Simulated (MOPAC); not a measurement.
# MNDOD run of C3H9Al (trimethylaluminium (TMA))

Aim: the adiabatic ionisation energy of C3H9Al (trimethylaluminium (TMA)) at MNDOD, from 2 runs. 

The calculation is run with MOPAC 23.2.5.

6 further runs of the same task are left out: 6 set aside as unsound or not needed.

**What was measured.**

From CRC Handbook of Chemistry and Physics, for the gas at 298.15 K: heat of formation -17.7 kcal/mol.

How close the calculation comes is told below.

**1. The structure to begin with**

C3H9Al has 13 atoms, charge 0, and is taken as a singlet. As SMILES, `[CH3][Al]([CH3])[CH3]`. All atoms were displaced at random from a relaxed shape. The run starts from this shape.

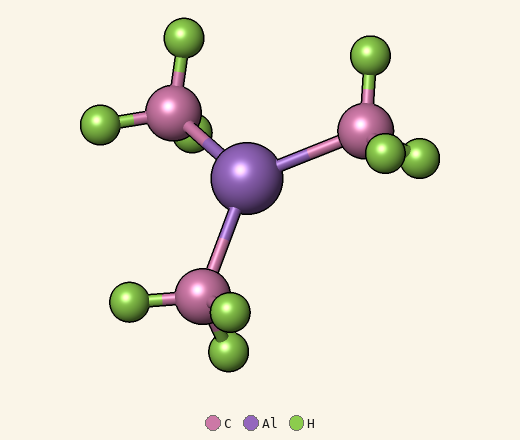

Viewed from a chosen angle; carbon pink, aluminium purple, hydrogen green.

**2. A geometry optimisation at MNDOD**

run.mop reads:

```
MNDOD CYCLES=300 GNORM=0.01 EF DISP MULLIK BONDS THREADS=1 AUX(PRECISION=6)
C3H9Al, MNDOD
[CH3][Al]([CH3])[CH3]
C     -0.485736     1.702620    -0.832397
Al     0.043438     0.003720    -0.037436
C      1.203795    -0.036265     1.538267
C     -0.671923    -1.688698    -0.727568
H      0.267463     2.500776    -0.709915
H     -1.421663     2.062554    -0.343335
H     -0.728017     1.615215    -1.893622
H      1.915254     0.813337     1.547033
H      1.798405    -0.947254     1.602068
H      0.627380     0.045053     2.437882
H     -0.916917    -1.629524    -1.817944
H     -1.633837    -1.906912    -0.218481
H     -0.028944    -2.529717    -0.550949
```

Run with:

```console
$ mopac run.mop
```

run.out:

```text
MOPAC v23.2.5
MNDOD CALCULATION RESULTS

 *  MNDOD      - The MNDOD Hamiltonian to be used
 *  EF         - USE EF ROUTINE FOR MINIMUM SEARCH
 *  THREADS=1  - MULTI-THREADING NOT USED
 *  CYCLES=    - DO A MAXIMUM OF 300 STEPS
 *  GNORM      - EXIT WHEN GRADIENT NORM DROPS BELOW 0.010
 *  AUX        - OUTPUT AUXILIARY INFORMATION
 *  DISP       - PRINT DISPERSION AND HYDROGEN BOND ENERGIES
 *  BONDS      - FINAL BOND-ORDER MATRIX TO BE PRINTED
 *  MULLIK     - THE MULLIKEN ANALYSIS TO BE PERFORMED
MNDOD CYCLES=300 GNORM=0.01 EF DISP MULLIK BONDS THREADS=1 AUX(PRECISION=6)
 C3H9Al, MNDOD
 [CH3][Al]([CH3])[CH3]
   ATOM   CHEMICAL          X               Y               Z
  NUMBER   SYMBOL      (ANGSTROMS)     (ANGSTROMS)     (ANGSTROMS)

     1       C         -0.48573600  *   1.70262000  *  -0.83239700  *
     2      Al          0.04343800  *   0.00372000  *  -0.03743600  *
     3       C          1.20379500  *  -0.03626500  *   1.53826700  *
     4       C         -0.67192300  *  -1.68869800  *  -0.72756800  *
     5       H          0.26746300  *   2.50077600  *  -0.70991500  *
     6       H         -1.42166300  *   2.06255400  *  -0.34333500  *
     7       H         -0.72801700  *   1.61521500  *  -1.89362200  *
     8       H          1.91525400  *   0.81333700  *   1.54703300  *
     9       H          1.79840500  *  -0.94725400  *   1.60206800  *
    10       H          0.62738000  *   0.04505300  *   2.43788200  *
    11       H         -0.91691700  *  -1.62952400  *  -1.81794400  *
    12       H         -1.63383700  *  -1.90691200  *  -0.21848100  *
    13       H         -0.02894400  *  -2.52971700  *  -0.55094900  *

          CARTESIAN COORDINATES

    NO.       ATOM           X           Y           Z

     1         C         -0.4857      1.7026     -0.8324
     2        Al          0.0434      0.0037     -0.0374
     3         C          1.2038     -0.0363      1.5383
     4         C         -0.6719     -1.6887     -0.7276
     5         H          0.2675      2.5008     -0.7099
     6         H         -1.4217      2.0626     -0.3433
     7         H         -0.7280      1.6152     -1.8936
     8         H          1.9153      0.8133      1.5470
     9         H          1.7984     -0.9473      1.6021
    10         H          0.6274      0.0451      2.4379
    11         H         -0.9169     -1.6295     -1.8179
    12         H         -1.6338     -1.9069     -0.2185
    13         H         -0.0289     -2.5297     -0.5509

           Empirical Formula: C3 H9 Al  =    13 atoms

      MOLECULAR POINT GROUP   :   C1

      RHF CALCULATION, NO. OF DOUBLY OCCUPIED LEVELS = 12

          Geometry optimization using EF

          DIAGONAL MATRIX USED AS START HESSIAN

 CYCLE:     1 TIME:   0.008 TIME LEFT:  2.00D  GRAD.:    93.341 HEAT: -17.24800
 CYCLE:     2 TIME:   0.008 TIME LEFT:  2.00D  GRAD.:    62.455 HEAT: -18.84113
 CYCLE:     3 TIME:   0.000 TIME LEFT:  2.00D  GRAD.:    55.681 HEAT: -19.16573
 CYCLE:     4 TIME:   0.008 TIME LEFT:  2.00D  GRAD.:    18.982 HEAT: -20.14963
 CYCLE:     5 TIME:   0.008 TIME LEFT:  2.00D  GRAD.:    16.692 HEAT: -20.24944
 CYCLE:     6 TIME:   0.008 TIME LEFT:  2.00D  GRAD.:     7.762 HEAT: -20.32785
 CYCLE:     7 TIME:   0.000 TIME LEFT:  2.00D  GRAD.:     7.280 HEAT: -20.34329
 CYCLE:     8 TIME:   0.008 TIME LEFT:  2.00D  GRAD.:     4.175 HEAT: -20.35935
 CYCLE:     9 TIME:   0.008 TIME LEFT:  2.00D  GRAD.:     4.860 HEAT: -20.36502
 CYCLE:    10 TIME:   0.000 TIME LEFT:  2.00D  GRAD.:     2.869 HEAT: -20.37838
[... 134 lines of further cycles ...]
 CYCLE:   145 TIME:   0.000 TIME LEFT:  2.00D  GRAD.:     0.059 HEAT: -20.49611
 CYCLE:   146 TIME:   0.008 TIME LEFT:  2.00D  GRAD.:     0.065 HEAT: -20.49610
 CYCLE:   147 TIME:   0.000 TIME LEFT:  2.00D  GRAD.:     0.058 HEAT: -20.49612
 CYCLE:   148 TIME:   0.000 TIME LEFT:  2.00D  GRAD.:     0.058 HEAT: -20.49611
 CYCLE:   149 TIME:   0.008 TIME LEFT:  2.00D  GRAD.:     0.058 HEAT: -20.49612
 CYCLE:   150 TIME:   0.000 TIME LEFT:  2.00D  GRAD.:     0.058 HEAT: -20.49612
 CYCLE:   151 TIME:   0.008 TIME LEFT:  2.00D  GRAD.:     0.058 HEAT: -20.49612
 CYCLE:   152 TIME:   0.000 TIME LEFT:  2.00D  GRAD.:     0.059 HEAT: -20.49612
 CYCLE:   153 TIME:   0.008 TIME LEFT:  2.00D  GRAD.:     0.100 HEAT: -20.49604
 CYCLE:   154 TIME:   0.000 TIME LEFT:  2.00D  GRAD.:     0.060 HEAT: -20.49611

 HEAT OF FORMATION IS ESSENTIALLY STATIONARY

 -------------------------------------------------------------------------------
 MNDOD CYCLES=300 GNORM=0.01 EF DISP MULLIK BONDS THREADS=1 AUX(PRECISION=6)
 C3H9Al, MNDOD
 [CH3][Al]([CH3])[CH3]

     GEOMETRY OPTIMISED USING EIGENVECTOR FOLLOWING (EF).
     SCF FIELD WAS ACHIEVED

                              MNDOD CALCULATION

          FINAL HEAT OF FORMATION =        -20.49611 KCAL/MOL =     -85.75574 KJ/MOL

          TOTAL ENERGY            =     -12937.65061 KCAL/MOL = ELECTRONIC ENERGY + CORE-CORE REPULSION
          ENERGY OF ATOMS         =      12917.15450 KCAL/MOL
                              SUM =        -20.49611 KCAL/MOL
          DISPERSION ENERGY       =          0.00000 KCAL/MOL
                              SUM =        -20.49611 KCAL/MOL = FINAL HEAT OF FORMATION

          TOTAL ENERGY            =       -561.01863 EV
          ELECTRONIC ENERGY       =      -1886.81151 EV
          CORE-CORE REPULSION     =       1325.79288 EV
          COSMO AREA              =        131.22 SQUARE ANGSTROMS
          COSMO VOLUME            =        120.70 CUBIC ANGSTROMS

          GRADIENT NORM           =          0.06014          =       0.01668 PER ATOM
          IONIZATION POTENTIAL    =         10.571687 EV
          HOMO LUMO ENERGIES (EV) =        -10.572  0.222
          NO. OF FILLED LEVELS    =         12
          MOLECULAR WEIGHT        =         72.0856         POINT GROUP:  C1

          MOLECULAR DIMENSIONS (Angstroms)

            Atom       Atom       Distance
            H    13    H     5     5.13952
            H    10    H    11     4.45537
            H     8    H    12     3.10289

          SCF CALCULATIONS        =        186

          WALL-CLOCK TIME         =      0.648 SECONDS
          COMPUTATION TIME        =      0.650 SECONDS

   ATOM   CHEMICAL          X               Y               Z
  NUMBER   SYMBOL      (ANGSTROMS)     (ANGSTROMS)     (ANGSTROMS)

     1       C         -0.53976646  *   1.70203424  *  -0.79126771  *
     2      Al          0.01986018  *  -0.00625804  *  -0.00824162  *
     3       C          1.27014312  *  -0.02720711  *   1.50079428  *
     4       C         -0.69729072  *  -1.67944055  *  -0.73540958  *
     5       H         -0.10071789  *   2.58200210  *  -0.25913907  *
     6       H         -1.65316844  *   1.81596917  *  -0.76192769  *
     7       H         -0.23122272  *   1.77450532  *  -1.86516266  *
     8       H          2.22990274  *   0.48610579  *   1.23795710  *
     9       H          1.52667551  *  -1.06372199  *   1.83232254  *
    10       H          0.84298715  *   0.50963737  *   2.38577735  *
    11       H         -0.86437485  *  -1.61808700  *  -1.83991864  *
    12       H         -1.68475848  *  -1.92368982  *  -0.26615713  *
    13       H         -0.01915803  *  -2.54877075  *  -0.54761883  *

                             CARTESIAN COORDINATES

   1    C       -0.539766461     1.702034244    -0.791267713
   2   Al        0.019860184    -0.006258038    -0.008241621
   3    C        1.270143118    -0.027207113     1.500794276
   4    C       -0.697290718    -1.679440550    -0.735409580
   5    H       -0.100717885     2.582002099    -0.259139073
   6    H       -1.653168440     1.815969168    -0.761927692
   7    H       -0.231222721     1.774505318    -1.865162657
   8    H        2.229902745     0.486105789     1.237957100
   9    H        1.526675510    -1.063721986     1.832322540
  10    H        0.842987151     0.509637368     2.385777350
  11    H       -0.864374850    -1.618086995    -1.839918645
  12    H       -1.684758482    -1.923689823    -0.266157126
  13    H       -0.019158028    -2.548770749    -0.547618832

           Empirical Formula: C3 H9 Al  =    13 atoms

      MOLECULAR POINT GROUP   :   C1

                  EIGENVALUES
 -30.30833 -30.30480 -30.18674 -14.03724 -14.00141 -13.80480 -13.75491 -13.69157
 -13.21241 -12.71795 -10.57873 -10.57169   0.22171   2.52236   3.02688   3.03159
   4.35116   4.37769   4.49036   4.53934   4.58440   4.60072   5.69990   5.89335
   5.89556  13.48104  13.52357  14.08035  15.41877  15.46374

              NET ATOMIC CHARGES AND DIPOLE CONTRIBUTIONS

  ATOM NO.   TYPE          CHARGE      No. of ELECS.   s-Pop       p-Pop       d-Pop
    1          C          -0.197737        4.1977     1.25443     2.94331
    2         Al           0.510018        2.4900     0.86479     1.33178     0.29341
    3          C          -0.197660        4.1977     1.25444     2.94322
    4          C          -0.197710        4.1977     1.25443     2.94328
    5          H           0.009147        0.9909     0.99085
    6          H           0.009035        0.9910     0.99097
    7          H           0.008735        0.9913     0.99126
    8          H           0.009527        0.9905     0.99047
    9          H           0.009493        0.9905     0.99051
   10          H           0.009457        0.9905     0.99054
   11          H           0.009519        0.9905     0.99048
   12          H           0.008903        0.9911     0.99110
   13          H           0.009274        0.9907     0.99073
 DIPOLE           X         Y         Z       TOTAL
 POINT-CHG.     0.029    -0.017     0.011     0.036
 HYBRID        -0.016     0.010    -0.008     0.021
 SUM            0.013    -0.007     0.003     0.015

          ATOMIC ORBITAL ELECTRON POPULATIONS

     Atom    s        px        py        pz      x^2-y^2     xz        z^2       yz        xy
    1  C   1.25443   0.92116   1.08119   0.94096
    2 Al   0.86479   0.30177   0.62790   0.40211   0.06467   0.04697   0.05489   0.06741   0.05946
    3  C   1.25444   0.99762   0.90284   1.04277
    4  C   1.25443   0.93483   1.07509   0.93336
    5  H   0.99085
    6  H   0.99097
    7  H   0.99126
    8  H   0.99047
    9  H   0.99051
   10  H   0.99054
   11  H   0.99048
   12  H   0.99110
   13  H   0.99073

          BONDING CONTRIBUTION OF EACH M.O.

  1.7821  1.7828  1.7369  2.1505  2.1501  2.1452  2.1600  2.1354  2.0986  1.9369
  1.9458  1.9462 -0.2725 -1.9465 -1.6172 -1.6161 -1.8730 -1.8784 -1.8835 -1.8255
 -1.8668 -1.8661 -2.0507 -1.9897 -1.9897 -0.1095 -0.1230 -0.2508 -0.4025 -0.4093

            (VALENCIES)   BOND ORDERS

     1  C     (3.868)     2 Al 1.002     5  H 0.952     6  H 0.947     7  H 0.947

     2 Al     (3.366)     3  C 1.004     4  C 1.003     1  C 1.002    12  H 0.046    10  H 0.043     7  H 0.043
                          8  H 0.043     6  H 0.042    11  H 0.037    13  H 0.036     5  H 0.034     9  H 0.034

     3  C     (3.869)     2 Al 1.004     9  H 0.951     8  H 0.947    10  H 0.946

     4  C     (3.868)     2 Al 1.003    13  H 0.951    11  H 0.950    12  H 0.945

     5  H     (1.000)     1  C 0.952     2 Al 0.034

     6  H     (1.000)     1  C 0.947     2 Al 0.042

     7  H     (1.000)     1  C 0.947     2 Al 0.043

     8  H     (1.000)     3  C 0.947     2 Al 0.043

     9  H     (1.000)     3  C 0.951     2 Al 0.034

    10  H     (1.000)     3  C 0.946     2 Al 0.043

    11  H     (1.000)     4  C 0.950     2 Al 0.037

    12  H     (1.000)     4  C 0.945     2 Al 0.046

    13  H     (1.000)     4  C 0.951     2 Al 0.036

           MULLIKEN POPULATION ANALYSIS

        MULLIKEN POPULATIONS AND CHARGES

      NO.  ATOM   POPULATION      CHARGE
        1    C     4.507776     -0.507776
        2   Al     1.340809      1.659191
        3    C     4.506353     -0.506353
        4    C     4.506945     -0.506945
        5    H     1.014893     -0.014893
        6    H     1.016171     -0.016171
        7    H     1.015954     -0.015954
        8    H     1.014929     -0.014929
        9    H     1.014323     -0.014323
       10    H     1.015672     -0.015672
       11    H     1.014895     -0.014895
       12    H     1.016559     -0.016559
       13    H     1.014721     -0.014721

          Chemical-Potential Equalization

          Energy                    =                  NaN   kcal/mol
          Pot(1)                    =                  NaN   eV
          Dipole correction(1)      =                  NaN   au

 *                    *
 * JOB ENDED NORMALLY *
 *                    *

 TOTAL JOB TIME:             0.65 SECONDS

 == MOPAC DONE ==
```

Run time: 0.69 s. Hardware: 1 thread of Arm Neoverse N1, shared host.

Step by step:

```tsv
step	energy from the first frame kept (eV)	largest force (eV/Å)
0	0.0000	1.9953
7	-0.1349	0.1019
14	-0.1370	0.0298
21	-0.1378	0.0097
28	-0.1378	0.0042
35	-0.1378	0.0007
42	-0.1378	0.0038
49	-0.1378	0.0279
56	-0.1381	0.0110
63	-0.1381	0.0009
70	-0.1380	0.0460
77	-0.1382	0.0677
84	-0.1385	0.0190
91	-0.1393	0.0245
98	-0.1396	0.0554
105	-0.1404	0.0243
112	-0.1407	0.0205
119	-0.1408	0.0321
126	-0.1408	0.0015
133	-0.1409	0.0012
140	-0.1409	0.0012
147	-0.1409	0.0012
153	-0.1409	0.0013
```

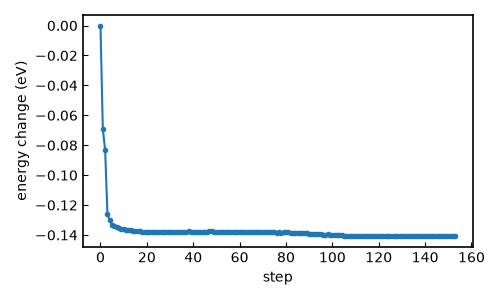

Energy along the run.

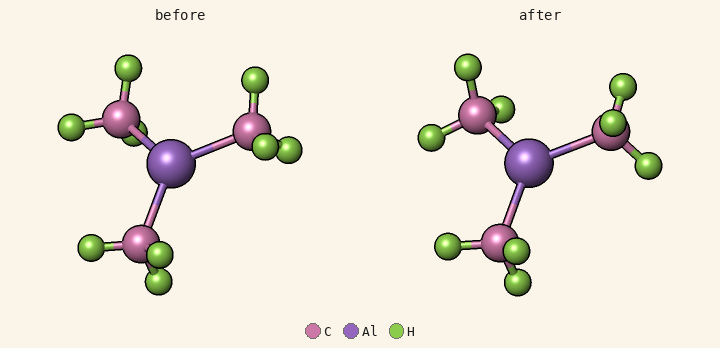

Before and after, at one scale.

After the run. Bond lengths: C1–Al2 1.961 Å, Al2–C3 1.960 Å, Al2–C4 1.960 Å, C1–H5 1.118 Å, C1–H6 1.120 Å, C1–H7 1.120 Å, C3–H8 1.120 Å, C3–H9 1.118 Å, C3–H10 1.120 Å, C4–H11 1.119 Å, C4–H12 1.120 Å, C4–H13 1.118 Å. Some angles: C1–Al2–C3 119.9°, C1–Al2–C4 119.4°, C3–Al2–C4 120.7°, Al2–C1–H5 112.6°, Al2–C1–H6 111.2°, Al2–C1–H7 111.1°, Al2–C3–H8 111.2°, Al2–C3–H9 112.6°, Al2–C3–H10 111.1°, Al2–C4–H11 112.0°.

[end of part 1 of 2]
